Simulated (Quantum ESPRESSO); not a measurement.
# Se: zone-centre modes as displacements

Selenium (Se), trigonal, space group P3₁21 (No. 152). Drawn are two of the zone-centre modes. The arrows give direction and relative size of each atom's displacement. Modes computed with LDA in Quantum ESPRESSO, at the computed lattice constants.

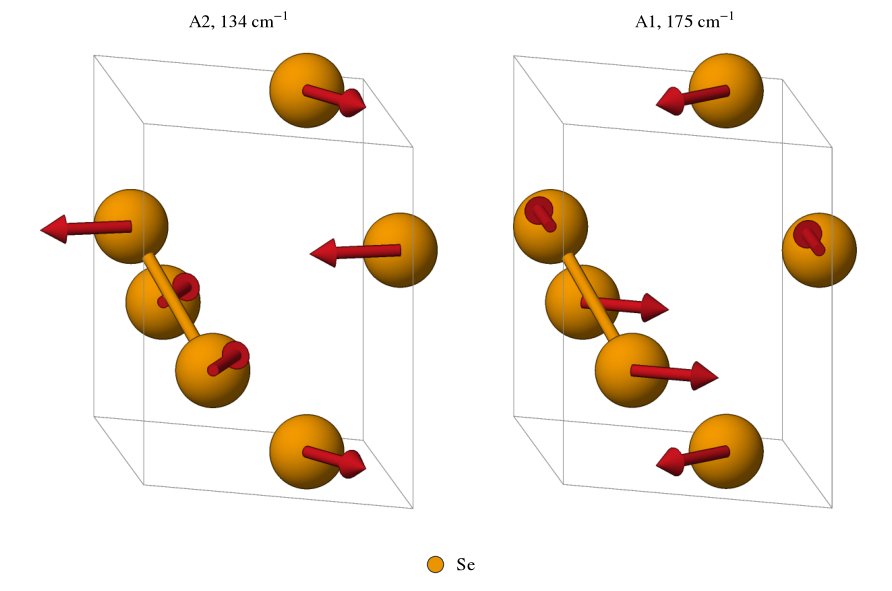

- The A2 mode at 134 cm⁻¹. It absorbs infrared light.
- The A1 mode at 175 cm⁻¹. It absorbs no infrared light.

Wall times in the study that this comes from, which may hold more runs than are used here (LDA, Se, 3 atoms, k-mesh 6×6×6, cutoff 40 Ry), on shared hosts:

| program | run | q-mesh | hardware | wall time |
| --- | --- | --- | --- | --- |
| Quantum ESPRESSO's pw.x | SCF | – | 4 MPI ranks of Arm Neoverse V2 | 5.3 s |
| Quantum ESPRESSO's ph.x | phonons by linear response | 3×3×2 | 4 MPI ranks of Arm Neoverse V2 | 55 min |
| Quantum ESPRESSO's dynmat.x | zone-centre modes, IR and Raman | – | 1 thread of Arm Neoverse V2 | 0.47 s |

Each time is that of one step. Some steps read the files of earlier runs, which need not all be listed here.

[This study's Quantum ESPRESSO runs used version 7.5.]
